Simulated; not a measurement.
# Run report: Be24Cl, geometry relaxation (part 1 of 2)

System: Be24Cl (slab, 25 atoms in the cell).
Method: DFT LDA, scalar-relativistic, plane waves, PAW, no spin polarisation.

The structure derives from an entry of the Crystallography Open Database. The input holds or restrains some coordinates. Forces given for the steps count only the free coordinates. Figures and captions count atoms from 1; the log counts them from 0 in places.

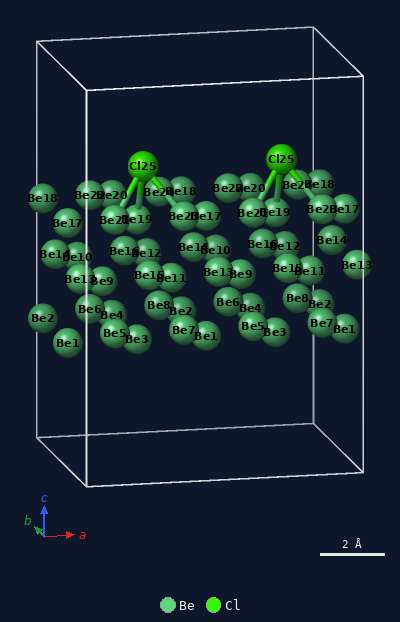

**Figure 1.** The input geometry (ball-and-stick view of the 2 × 1 repeat of the cell, with the vacuum cut short, seen slightly off an axis; atoms are numbered from 1 in the order of the input). An atom can appear more than once, as a periodic image.

**The input**
```yaml
crystal:
  lattice:
    - [4.4524297778, 0.0, 0.0]
    - [0.0, 7.0331519559, 0.0]
    - [0.0, 0.0, 19.7998741415]
  atoms:
    - { symbol: Be, position: [0.0, 0.375, 0.2020214862] }
    - { symbol: Be, position: [0.0, 0.875, 0.2020214862] }
    - { symbol: Be, position: [0.5, 0.375, 0.2020214862] }
    - { symbol: Be, position: [0.5, 0.875, 0.2020214862] }
    - { symbol: Be, position: [0.25, 0.125, 0.2344789088] }
    - { symbol: Be, position: [0.25, 0.625, 0.2344789088] }
    - { symbol: Be, position: [0.75, 0.125, 0.2344789088] }
    - { symbol: Be, position: [0.75, 0.625, 0.2344789088] }
    - { symbol: Be, position: [0.25, 0.375, 0.2993937541] }
    - { symbol: Be, position: [0.25, 0.875, 0.2993937541] }
    - { symbol: Be, position: [0.75, 0.375, 0.2993937541] }
    - { symbol: Be, position: [0.75, 0.875, 0.2993937541] }
    - { symbol: Be, position: [0.0, 0.125, 0.3261495625] }
    - { symbol: Be, position: [0.0, 0.625, 0.3261495625] }
    - { symbol: Be, position: [0.5, 0.125, 0.3261495625] }
    - { symbol: Be, position: [0.5, 0.625, 0.3261495625] }
    - { symbol: Be, position: [0.0, 0.375, 0.3969669015] }
    - { symbol: Be, position: [0.0, 0.875, 0.3969669015] }
    - { symbol: Be, position: [0.5, 0.375, 0.3969669015] }
    - { symbol: Be, position: [0.5, 0.875, 0.3969669015] }
    - { symbol: Be, position: [0.25, 0.125, 0.4191882273] }
    - { symbol: Be, position: [0.25, 0.625, 0.4191882273] }
    - { symbol: Be, position: [0.75, 0.125, 0.4191882273] }
    - { symbol: Be, position: [0.75, 0.625, 0.4191882273] }
    - { symbol: Cl, position: [0.5, 0.25, 0.4931516821] }
basis:
  ecutwfc: 420
kpoints:
  mp_grid: { grid: [6, 4, 1] }
hamiltonian:
  xc: lda
scf:
  occupations: { method: gaussian, width: 0.1 }
output:
  forces: true
  eigenvalues: true
  write_density: true
  write_potential: true
  elf: true
  volumetric_format: npy
relax:
  adjacent_minimum: "off"
  f_tol: 0.025
  max_steps: 16
  constraints:
    - { sites: [0, 1, 2, 3, 4, 5, 6, 7, 8, 9, 10, 11, 12, 13, 14, 15, 16, 17, 18, 19, 20, 21, 22, 23] }
    - { sites: [24], fix: xy }
efield:
  axis: 3
  dipole_correction: true
  ramp_width: 0.04
```

Launched with:
```bash
dft run input.yaml --threads 4 --pin off --max-ram 12288MiB --backend cpu --events-out ev --progress --plain --runs-dir out
```

**Log**
```
Engine: dft, x86_64-unknown-linux-gnu
Pseudopotentials: kind: paw
Pseudopotential: Be, paw, valence charge 2, recommended cutoff 420 eV (normal), Be.paw
Pseudopotential: Cl, paw, valence charge 7, recommended cutoff 420 eV (normal), Cl.paw
Functional definition: SPW92
  exchange = slater_x
  correlation = pw_c
Crystal: 25 atoms, lattice volume = 620.025 Å³
Basis set: ecut = 420 eV, 12079 PW (Γ)
Bands: 53, of which v1, the nominal top of the filled ones, is band 28 counted from 1 (27 counted from 0)
Symmetry: 2 space group operations
Space group: Pm (ITA 6), of the structure as read, at distance tolerance 8.5e-5 Å
k-points: 12 of 24 (time reversal used)
Non-local potential: Be, projectors of the file, l = 0: 2, l = 1: 2, l = 2: 1
Non-local potential: Cl, projectors of the file, l = 0: 2, l = 1: 2, l = 2: 2
PAW form: soft (Blöchl's): semilocal exchange-correlation on the pseudo side does not see the compensation charge
PAW frozen core: Be, regenerated for the run's functional, and the local potential with it (the file was generated under x = pbe(κ = 0.804, μ = 0.2195149727645171), c = pbe(β = 0.06672455060314922))
PAW frozen core: Cl, regenerated for the run's functional, and the local potential with it (the file was generated under x = pbe(κ = 0.804, μ = 0.2195149727645171), c = pbe(β = 0.06672455060314922))
PAW one-centre angular grid: Be, 110 points (default); XC on 64 Gauss nodes
PAW one-centre angular grid: Cl, 110 points (default); XC on 64 Gauss nodes
Initial density: superposition of atomic densities (neutral atoms: chi_scale 0, normalization atom), corrected by the library's trained network
Initial wavefunctions: pseudopotential atomic-orbital guess
Functional: x = slater, c = lda
SCF iter   1: F=—  HF=-3154.946774 eV  |F-HF|=—  |Δ(HF+E_count)|=         —  Δρ=4.32e-3  dr2=1.16e0  ethr=1.77e-3  p=0.098 e·Å  D=2.86e-2 V/Å  ΔV_dip=-0.57 eV  dr2_dipole=4.66e-1  V_vac-E_F(+/−)=3.81/4.38 eV  ⟨swp⟩=12.3  Hψ=5402  notcnv=0  defer=119
efield: sawtooth ramp at fractional position 0.8276 (placed from the atoms, in the widest stretch of the axis that holds none; the zero of the levels goes with the place), width 0.0400; the density the first Hamiltonian is built on has a dipole p = 0.098 e·Å; the dipole correction subtracts the counter field D = 2.86e-2 V/Å, which shifts the + side's vacuum level by -0.57 eV against the − side's; the planar-averaged density in the ramp window peaks in size at 3.6e-5 e/Å³
preconditioner: auto → LDOS  [insulator: Δε(μ)=0.114 eV  Ē_g=8.392 eV  σ=0.100 eV  W_gap=0.58  n_scr=72 (ndim 8)  ℏωp=10.9 eV  f_vac=0.557  D(μ)=3.31/eV (n_scr^D=12)  ε∞_Penn≈2.7  β→1.0]
SCF iter   2: F=—  HF=-3154.876628 eV  |F-HF|=—  |Δ(HF+E_count)|=   7.01e-2  Δρ=2.07e-3  dr2=3.04e-1  ethr=1.77e-3  p=-0.048 e·Å  D=-1.39e-2 V/Å  ΔV_dip=0.27 eV  dr2_dipole=1.13e-1  V_vac-E_F(+/−)=4.63/4.35 eV  ⟨swp⟩=2.2  Hψ=896  notcnv=0  defer=219
SCF iter   3: F=—  HF=-3154.847905 eV  |F-HF|=—  |Δ(HF+E_count)|=   2.87e-2  Δρ=4.15e-4  dr2=5.64e-3  ethr=5.53e-4  p=0.005 e·Å  D=1.52e-3 V/Å  ΔV_dip=-0.03 eV  dr2_dipole=1.65e-3  V_vac-E_F(+/−)=4.40/4.43 eV  ⟨swp⟩=2.2  Hψ=594  notcnv=0  defer=220
SCF iter   4: F=—  HF=-3154.847979 eV  |F-HF|=—  |Δ(HF+E_count)|=   7.40e-5  Δρ=1.15e-4  dr2=2.08e-4  ethr=1.03e-5  p=-0.003 e·Å  D=-9.03e-4 V/Å  ΔV_dip=0.02 eV  dr2_dipole=3.29e-6  V_vac-E_F(+/−)=4.45/4.44 eV  ⟨swp⟩=2.2  Hψ=988  notcnv=0  defer=214
SCF iter   5: F=—  HF=-3154.847979 eV  |F-HF|=—  |Δ(HF+E_count)|=   6.60e-7  Δρ=3.66e-5  dr2=1.73e-5  ethr=3.78e-7  p=-0.002 e·Å  D=-6.22e-4 V/Å  ΔV_dip=0.01 eV  dr2_dipole=6.00e-7  V_vac-E_F(+/−)=4.45/4.44 eV  ⟨swp⟩=2.0  Hψ=717  notcnv=0  defer=214
SCF iter   6: F=-3154.847981 eV  HF=-3154.847982 eV  |F-HF|=8.64e-7  |Δ(HF+E_count)|=   2.29e-6  Δρ=1.21e-5  dr2=1.93e-6  ethr=2.84e-8  p=-0.002 e·Å  D=-6.59e-4 V/Å  ΔV_dip=0.01 eV  dr2_dipole=1.98e-7  V_vac-E_F(+/−)=4.46/4.45 eV  ⟨swp⟩=34.7  Hψ=8448  notcnv=0
SCF 1 converged in 6 iterations: F = -3154.847981 eV  dr2 = 1.93e-6
  greatest PAW one-centre occupation: 0.903 electrons in one spin orbital (limit 2), on the Cl atom at site 24 (counted from 0), in its partial waves of l = 0
relax step   1: F+E_penalty+E_count = -3154.84798087 eV  Δ(F+E_penalty+E_count) = +0.000e0 eV  max|allowed force component| = 1.241e0 eV/Å  Δτ_max = 0.0000 Å  (6 SCF iters, dr2 threshold 1.56e-5 eV, accepted)
Initial density: handed on by an earlier stage of this run
Initial wavefunctions: those handed on with the density
iter 1 solved again at ethr=2.17e-5 eV; its pass at ethr=3.10e-3 eV (dr2=1.20e-2 eV) is discarded
SCF iter   1: F=—  HF=-3154.892421 eV  |F-HF|=—  |Δ(HF+E_count)|=         —  Δρ=8.28e-4  dr2=1.25e-2  ethr=2.17e-5  p=-0.002 e·Å  D=-6.59e-4 V/Å  ΔV_dip=0.01 eV  dr2_dipole=3.54e-3  V_vac-E_F(+/−)=4.47/4.46 eV  ⟨swp⟩=2.2  Hψ=1893  notcnv=0  defer=220
efield: sawtooth ramp at fractional position 0.8276 (handed on by an earlier solve), width 0.0400; the density the first Hamiltonian is built on has a dipole p = -0.002 e·Å; the dipole correction subtracts the counter field D = -6.59e-4 V/Å, which shifts the + side's vacuum level by +0.01 eV against the − side's; the planar-averaged density in the ramp window peaks in size at 2.4e-7 e/Å³
preconditioner: auto → LDOS  [metal: Δε(μ)=0.090 eV  Ē_g=8.387 eV  σ=0.100 eV  W_gap=0.46  n_scr=72 (ndim 8)  ℏωp=10.9 eV  f_vac=0.548  D(μ)=3.98/eV (n_scr^D=12)  β→1.0]
SCF iter   2: F=—  HF=-3154.891145 eV  |F-HF|=—  |Δ(HF+E_count)|=   1.28e-3  Δρ=6.22e-4  dr2=3.94e-3  ethr=2.17e-5  p=-0.020 e·Å  D=-5.93e-3 V/Å  ΔV_dip=0.12 eV  dr2_dipole=2.74e-4  V_vac-E_F(+/−)=4.57/4.45 eV  ⟨swp⟩=2.0  Hψ=741  notcnv=0  defer=220
SCF iter   3: F=—  HF=-3154.890051 eV  |F-HF|=—  |Δ(HF+E_count)|=   1.09e-3  Δρ=1.59e-4  dr2=3.28e-4  ethr=7.16e-6  p=-0.013 e·Å  D=-3.80e-3 V/Å  ΔV_dip=0.08 eV  dr2_dipole=3.68e-5  V_vac-E_F(+/−)=4.53/4.45 eV  ⟨swp⟩=2.0  Hψ=773  notcnv=0  defer=220
SCF iter   4: F=-3154.889957 eV  HF=-3154.889959 eV  |F-HF|=1.73e-6  |Δ(HF+E_count)|=   9.23e-5  Δρ=1.88e-5  dr2=4.55e-6  ethr=1.75e-7  p=-0.015 e·Å  D=-4.38e-3 V/Å  ΔV_dip=0.09 eV  dr2_dipole=4.90e-8  V_vac-E_F(+/−)=4.54/4.45 eV  ⟨swp⟩=26.2  Hψ=7781  notcnv=0
SCF 2 converged in 4 iterations: F = -3154.889957 eV  dr2 = 4.55e-6
  greatest PAW one-centre occupation: 0.902 electrons in one spin orbital (limit 2), on the Cl atom at site 24 (counted from 0), in its partial waves of l = 0
relax step   2: F+E_penalty+E_count = -3154.88995730 eV  Δ(F+E_penalty+E_count) = -4.198e-2 eV  max|allowed force component| = 8.773e-1 eV/Å  Δτ_max = 0.0398 Å  (4 SCF iters, dr2 threshold 9.62e-5 eV, accepted)
SCF iter   1: F=—  HF=-3154.958930 eV  |F-HF|=—  |Δ(HF+E_count)|=         —  Δρ=2.13e-3  dr2=9.39e-2  ethr=1.52e-3  p=-0.015 e·Å  D=-4.38e-3 V/Å  ΔV_dip=0.09 eV  dr2_dipole=2.74e-2  V_vac-E_F(+/−)=4.58/4.49 eV  ⟨swp⟩=3.5  Hψ=1327  notcnv=0  defer=221
efield: sawtooth ramp at fractional position 0.8276 (handed on by an earlier solve), width 0.0400; the density the first Hamiltonian is built on has a dipole p = -0.015 e·Å; the dipole correction subtracts the counter field D = -4.38e-3 V/Å, which shifts the + side's vacuum level by +0.09 eV against the − side's; the planar-averaged density in the ramp window peaks in size at 2.6e-7 e/Å³
preconditioner: auto → LDOS  [metal: Δε(μ)=0.080 eV  Ē_g=8.357 eV  σ=0.100 eV  W_gap=0.40  n_scr=72 (ndim 8)  ℏωp=10.9 eV  f_vac=0.546  D(μ)=4.18/eV (n_scr^D=16)  β→1.0]
SCF iter   2: F=—  HF=-3154.945483 eV  |F-HF|=—  |Δ(HF+E_count)|=   1.34e-2  Δρ=1.57e-3  dr2=2.24e-2  ethr=1.71e-4  p=-0.060 e·Å  D=-1.76e-2 V/Å  ΔV_dip=0.35 eV  dr2_dipole=2.37e-4  V_vac-E_F(+/−)=4.83/4.48 eV  ⟨swp⟩=2.2  Hψ=1059  notcnv=0  defer=223
SCF iter   3: F=—  HF=-3154.939379 eV  |F-HF|=—  |Δ(HF+E_count)|=   6.10e-3  Δρ=5.01e-4  dr2=3.40e-3  ethr=4.08e-5  p=-0.046 e·Å  D=-1.35e-2 V/Å  ΔV_dip=0.27 eV  dr2_dipole=5.28e-4  V_vac-E_F(+/−)=4.74/4.47 eV  ⟨swp⟩=2.4  Hψ=740  notcnv=0  defer=223
SCF iter   4: F=—  HF=-3154.938442 eV  |F-HF|=—  |Δ(HF+E_count)|=   9.37e-4  Δρ=7.64e-5  dr2=1.12e-4  ethr=6.19e-6  p=-0.052 e·Å  D=-1.53e-2 V/Å  ΔV_dip=0.30 eV  dr2_dipole=1.67e-5  V_vac-E_F(+/−)=4.77/4.47 eV  ⟨swp⟩=3.0  Hψ=769  notcnv=0  defer=223
SCF iter   5: F=-3154.938413 eV  HF=-3154.938419 eV  |F-HF|=6.39e-6  |Δ(HF+E_count)|=   2.29e-5  Δρ=2.21e-5  dr2=7.81e-6  ethr=8.75e-8  p=-0.054 e·Å  D=-1.56e-2 V/Å  ΔV_dip=0.31 eV  dr2_dipole=1.25e-6  V_vac-E_F(+/−)=4.78/4.47 eV  ⟨swp⟩=27.1  Hψ=8008  notcnv=0
SCF 3 converged in 5 iterations: F = -3154.938413 eV  dr2 = 7.81e-6
relax step   3: F+E_penalty+E_count = -3154.93841278 eV  Δ(F+E_penalty+E_count) = -4.846e-2 eV  max|allowed force component| = 1.077e-1 eV/Å  Δτ_max = 0.1028 Å  (5 SCF iters, dr2 threshold 4.81e-5 eV, accepted)
SCF iter   1: F=—  HF=-3154.939890 eV  |F-HF|=—  |Δ(HF+E_count)|=         —  Δρ=3.77e-4  dr2=3.24e-3  ethr=5.15e-5  p=-0.054 e·Å  D=-1.56e-2 V/Å  ΔV_dip=0.31 eV  dr2_dipole=1.01e-3  V_vac-E_F(+/−)=4.79/4.48 eV  ⟨swp⟩=2.0  Hψ=1125  notcnv=0  defer=139
efield: sawtooth ramp at fractional position 0.8276 (handed on by an earlier solve), width 0.0400; the density the first Hamiltonian is built on has a dipole p = -0.054 e·Å; the dipole correction subtracts the counter field D = -1.56e-2 V/Å, which shifts the + side's vacuum level by +0.31 eV against the − side's; the planar-averaged density in the ramp window peaks in size at 2.7e-7 e/Å³
preconditioner: auto → LDOS  [metal: Δε(μ)=0.076 eV  Ē_g=8.346 eV  σ=0.100 eV  W_gap=0.38  n_scr=72 (ndim 8)  ℏωp=10.9 eV  f_vac=0.545  D(μ)=4.33/eV (n_scr^D=16)  β→1.0]
SCF iter   2: F=—  HF=-3154.939470 eV  |F-HF|=—  |Δ(HF+E_count)|=   4.20e-4  Δρ=2.92e-4  dr2=7.72e-4  ethr=5.89e-6  p=-0.062 e·Å  D=-1.82e-2 V/Å  ΔV_dip=0.36 eV  dr2_dipole=7.45e-6  V_vac-E_F(+/−)=4.84/4.48 eV  ⟨swp⟩=2.0  Hψ=1051  notcnv=0  defer=139
SCF iter   3: F=—  HF=-3154.939265 eV  |F-HF|=—  |Δ(HF+E_count)|=   2.05e-4  Δρ=9.48e-5  dr2=1.22e-4  ethr=1.40e-6  p=-0.060 e·Å  D=-1.75e-2 V/Å  ΔV_dip=0.35 eV  dr2_dipole=1.74e-5  V_vac-E_F(+/−)=4.82/4.47 eV  ⟨swp⟩=2.8  Hψ=756  notcnv=0  defer=139
SCF iter   4: F=—  HF=-3154.939273 eV  |F-HF|=—  |Δ(HF+E_count)|=   8.17e-6  Δρ=1.56e-5  dr2=4.82e-6  ethr=2.21e-7  p=-0.061 e·Å  D=-1.78e-2 V/Å  ΔV_dip=0.35 eV  dr2_dipole=8.06e-7  V_vac-E_F(+/−)=4.83/4.47 eV  ⟨swp⟩=2.8  Hψ=762  notcnv=0  defer=139
SCF iter   5: F=-3154.939272 eV  HF=-3154.939273 eV  |F-HF|=2.27e-7  |Δ(HF+E_count)|=   7.08e-7  Δρ=4.44e-6  dr2=2.96e-7  ethr=1.32e-9  p=-0.061 e·Å  D=-1.79e-2 V/Å  ΔV_dip=0.35 eV  dr2_dipole=3.40e-8  V_vac-E_F(+/−)=4.83/4.47 eV  ⟨swp⟩=22.8  Hψ=6634  notcnv=0
SCF 4 converged in 5 iterations: F = -3154.939272 eV  dr2 = 2.96e-7
relax step   4: F+E_penalty+E_count = -3154.93927229 eV  Δ(F+E_penalty+E_count) = -8.595e-4 eV  max|allowed force component| = 7.614e-3 eV/Å  Δτ_max = 0.0179 Å  (5 SCF iters, dr2 threshold 7.25e-7 eV, accepted)
iter 1 solved again at ethr=5.37e-10 eV; its pass at ethr=3.10e-3 eV (dr2=2.95e-7 eV) is discarded
SCF iter   1: F=—  HF=-3154.939273 eV  |F-HF|=—  |Δ(HF+E_count)|=         —  Δρ=4.44e-6  dr2=2.96e-7  ethr=5.37e-10  p=-0.061 e·Å  D=-1.79e-2 V/Å  ΔV_dip=0.35 eV  dr2_dipole=3.39e-8  V_vac-E_F(+/−)=4.83/4.47 eV  ⟨swp⟩=1.0  Hψ=1560  notcnv=0
efield: sawtooth ramp at fractional position 0.8276 (handed on by an earlier solve), width 0.0400; the density the first Hamiltonian is built on has a dipole p = -0.061 e·Å; the dipole correction subtracts the counter field D = -1.79e-2 V/Å, which shifts the + side's vacuum level by +0.35 eV against the − side's; the planar-averaged density in the ramp window peaks in size at 2.9e-7 e/Å³
preconditioner: auto → LDOS  [metal: Δε(μ)=0.077 eV  Ē_g=8.346 eV  σ=0.100 eV  W_gap=0.39  n_scr=72 (ndim 8)  ℏωp=10.9 eV  f_vac=0.545  D(μ)=4.36/eV (n_scr^D=16)  β→1.0]
SCF iter   2: F=—  HF=-3154.939273 eV  |F-HF|=—  |Δ(HF+E_count)|=   3.23e-8  Δρ=4.45e-6  dr2=2.43e-7  ethr=5.37e-10  p=-0.061 e·Å  D=-1.79e-2 V/Å  ΔV_dip=0.35 eV  dr2_dipole=2.43e-9  V_vac-E_F(+/−)=4.83/4.47 eV  ⟨swp⟩=2.3  Hψ=749  notcnv=0
SCF iter   3: F=-3154.939272 eV  HF=-3154.939272 eV  |F-HF|=4.07e-9  |Δ(HF+E_count)|=   6.77e-8  Δρ=6.86e-7  dr2=7.25e-9  ethr=1.82e-10  p=-0.061 e·Å  D=-1.79e-2 V/Å  ΔV_dip=0.35 eV  dr2_dipole=9.40e-10  V_vac-E_F(+/−)=4.83/4.47 eV  ⟨swp⟩=11.1  Hψ=4474  notcnv=0
SCF 5 converged in 3 iterations: F = -3154.939272 eV  dr2 = 7.25e-9
relax step   5: F+E_penalty+E_count = -3154.93927248 eV  Δ(F+E_penalty+E_count) = -1.877e-7 eV  max|allowed force component| = 8.072e-3 eV/Å  Δτ_max = 0.0000 Å  (3 SCF iters, accepted)
```

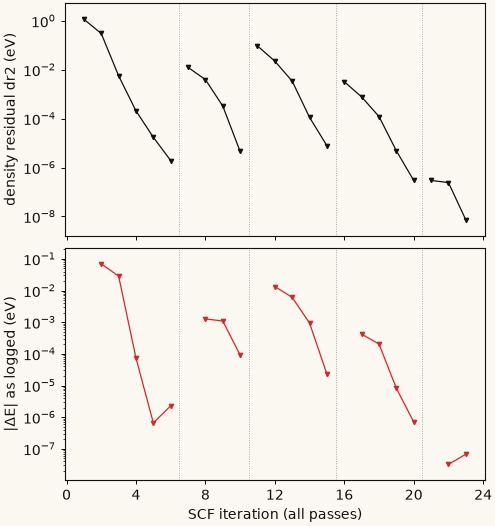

**Figure 2.** Convergence of the self-consistent field: density residual dr2 and size of the energy change against the SCF iteration. The dotted lines part the SCF passes of the relaxation: geometry steps, rejected trials and re-solves on a re-selected basis. The 5 passes take 3 to 6 iterations each, 23 in all.

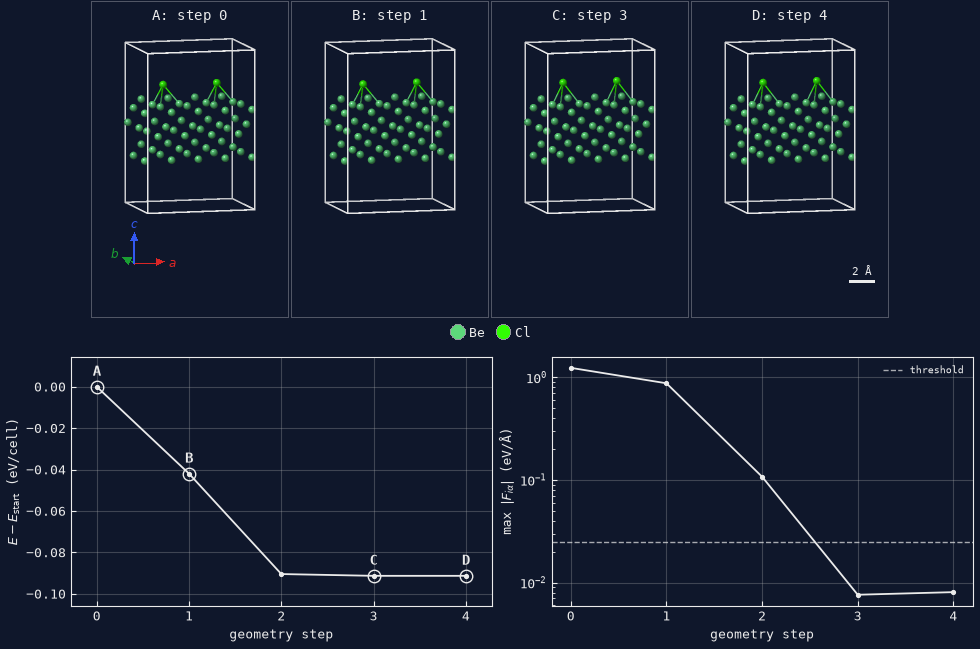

**Figure 3.** Frames of the restrained relaxation (ball-and-stick view of the 2 × 1 repeat of the cell, with the vacuum cut short (origin shifted), seen slightly off an axis) above the curves, on which the letters mark them (the first geometry is step 0 here and step 1 in the log).

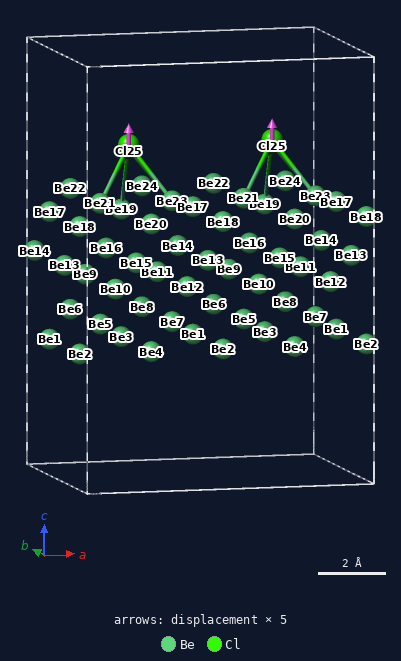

**Figure 4.** Start (faint) and end (solid) with the displacements as pink arrows, magnified 5 times (ball-and-stick view of the 2 × 1 repeat of the cell, with the vacuum cut short (origin shifted), seen slightly off an axis). After 4 geometry steps the energy has fallen by 91.3 meV per cell of the calculation. The largest force component goes from 1.2 to 0.0081 eV/Å. The largest move is that of Cl25, 0.16 Å. Be stays in place. The cell doesn't change. Among the contacts that change: Be19–Cl25 2.098 → 2.244 Å, Be21–Cl25 2.039 → 2.157 Å. Among the angles that change: Be19–Cl25–Be21 61.9° → 57.8°, Be21–Cl25–Be23 66.2° → 62.1°. (Atoms are counted from 1 in the order of the input.)

The LDA relaxation behind this (25 atoms in its input) took 32 s (wall time) on 4 threads of Intel Xeon Platinum 8488C (Sapphire Rapids), with a peak memory of 1.2 GiB. The host was shared with other jobs. The program was a development build.
